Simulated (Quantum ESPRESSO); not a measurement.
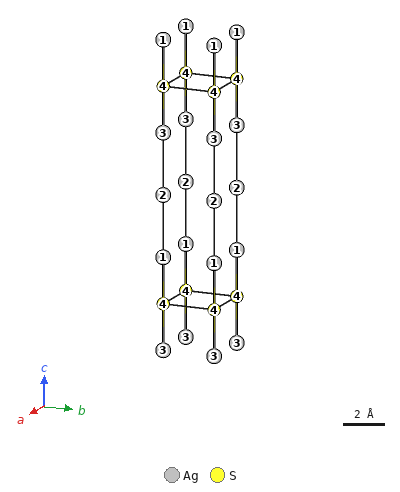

**Figure 1.** The input geometry (ball-and-stick view of the cell of the calculation, seen slightly off an axis; atoms are numbered from 1 in the order of the input). An atom can appear more than once, as a periodic image.

Run report: Ag3S, relaxation of cell and atoms

The run: relaxation of cell and atoms of Ag3S (P4/mmm, 4 atoms in the cell). Method and program: Kohn-Sham DFT of a periodic cell, PBE, JTH 2.0 LDA, no spin polarisation (Quantum ESPRESSO 7.5).

The structure was made by swapping elements on the sites of another compound; it need not be a known phase.

### Input
```python
import numpy as np
from ase.calculators.espresso import Espresso, EspressoProfile
from ase.io import read

atoms = read('POSCAR')

input_data = {
    'control': {'calculation': 'scf', 'prefix': 'pwscf', 'outdir': './tmp', 'tprnfor': True, 'tstress': True, 'disk_io': 'low'},
    'system': {'ecutwfc': 36.0, 'ecutrho': 216.0, 'nbnd': 28, 'input_dft': 'pbe', 'occupations': 'smearing', 'smearing': 'mv', 'degauss': 0.00367493},
    'electrons': {'conv_thr': 8e-10, 'electron_maxstep': 120, 'mixing_beta': 0.5, 'mixing_mode': 'TF'},
}
pseudopotentials = {'S': 'S.LDA_PW-JTH.UPF', 'Ag': 'Ag.LDA_PW-JTH.UPF'}
profile = EspressoProfile(command='pw.x', pseudo_dir='pseudo')
dft = Espresso(profile=profile, input_data=input_data, pseudopotentials=pseudopotentials, kpts=(7, 7, 2), koffset=(0, 0, 0))
atoms.calc = dft

from ase.optimize import BFGS
from ase.filters import FrechetCellFilter
done = BFGS(FrechetCellFilter(atoms), trajectory='opt.traj').run(fmax=0.02, steps=30)
print('converged', done)
print('cell (A)', np.round(atoms.cell.cellpar(), 5))
print(f'energy {atoms.get_potential_energy():.8f} eV')
print('forces (eV/A)')
print(np.round(atoms.get_forces(), 6))
print('stress (eV/A^3, Voigt)')
print(np.round(atoms.get_stress(), 8))
print(f'Fermi level {dft.get_fermi_level():.4f} eV')
```

### File POSCAR
```
Ag3S
1.0
    2.7622157300      0.0000000000      0.0000000000
    0.0000000000      2.7622157300      0.0000000000
    0.0000000000      0.0000000000     11.1709311700
Ag S
3 1
Direct
    0.0000000000      0.0000000000      0.2136340000
    0.0000000000      0.0000000000      0.5000000000
    0.0000000000      0.0000000000      0.7863660000
    0.0000000000      0.0000000000      0.0000000000
```

Machine: 1 thread of Intel Xeon (Sapphire Rapids), 16 GiB of memory available, shared host.

Run as:
```bash
OMP_NUM_THREADS=1 python run.py
```

### Log
```
Step          Energy          fmax
BFGS:    0   -15396.996327        1.294795
BFGS:    1   -15397.043028        1.164218
BFGS:    2   -15397.286247        0.732586
BFGS:    3   -15397.389205        0.906383
BFGS:    4   -15397.427927        0.775598
BFGS:    5   -15397.440570        0.674464
BFGS:    6   -15397.495575        0.442590
BFGS:    7   -15397.514304        0.264377
BFGS:    8   -15397.519273        0.206233
BFGS:    9   -15397.521130        0.177608
BFGS:   10   -15397.528397        0.076376
BFGS:   11   -15397.529023        0.039309
BFGS:   12   -15397.529301        0.029994
BFGS:   13   -15397.513354        0.494100
BFGS:   14   -15397.529670        0.042631
BFGS:   15   -15397.530381        0.058924
BFGS:   16   -15397.531794        0.051128
BFGS:   17   -15397.532102        0.021339
BFGS:   18   -15397.532209        0.005561
converged True
cell (A) [ 2.76425  2.76425 10.49854 90.      90.      90.     ]
energy -15397.53220945 eV
forces (eV/A)
[[ 0.        0.        0.003234]
 [ 0.        0.        0.      ]
 [ 0.        0.       -0.003234]
 [ 0.        0.        0.      ]]
stress (eV/A^3, Voigt)
[-0.00027728 -0.00027728 -0.00024331 -0.         -0.         -0.        ]
Fermi level 9.3345 eV
```

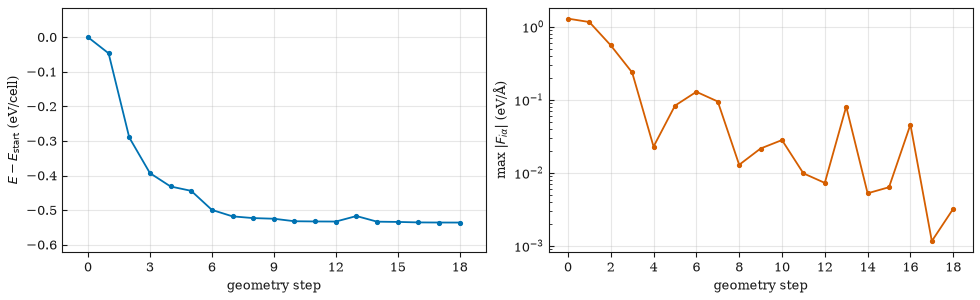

**Figure 2.** Progress of the relaxation, step by step (steps are counted from 0).

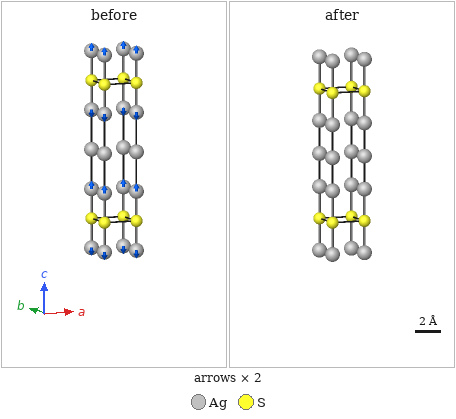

**Figure 3.** Before (left) and after (right) the relaxation, at one scale (ball-and-stick view of the cell of the calculation, with bonded neighbours outside it, seen slightly off an axis). The blue arrows give the displacements (without the part carried along by the change of the cell), magnified 2 times. The largest moves relative to the cell, 0.33 Å, are those of Ag1 and Ag3. S stays in place. Cell: a = b 2.762 → 2.764 Å (+0.1 %), c 11.171 → 10.499 Å (−6.0 %). Volume −5.9 %. Among the contacts that change: Ag1–S4 2.386 → 2.575 Å. The space group stays P4/mmm (No. 123). After 18 geometry steps the energy has fallen by 0.536 eV per cell of the calculation. The largest force component goes from 1.3 to 0.0032 eV/Å. (Atoms are counted from 1 in the order of the input.)

### Key numbers

| quantity | value |
| --- | --- |
| outcome | converged |
| space group (tolerance 0.01 Å) | P4/mmm (123) |
| electrons treated | 39 |
| free energy | −15397.5336 eV |
| Fermi energy | 9.335 eV |
| gap on the k-point mesh | none (metallic) |
| pressure | 0.04 GPa |
| final volume | 80.22 Å³ |
| largest force (length of the vector) at the end | 0.003 eV/Å |
| final cell | a = 2.764 Å, b = 2.764 Å, c = 10.499 Å, α = 90.00°, β = 90.00°, γ = 90.00° |
| wall time | 7.9 min |
| peak memory | 0.17 GiB |

### Notes

Settings chosen away from the usual ones: mixing_mode set to TF. Further notes kept with the run: potentials made for another functional; SCF correction compared to forces is large; negative rho. Points of doubt noted for this run: coarse mesh; potentials made for another functional. The cell holds an odd number of electrons but the run has no spin polarisation, so a band is left half filled.
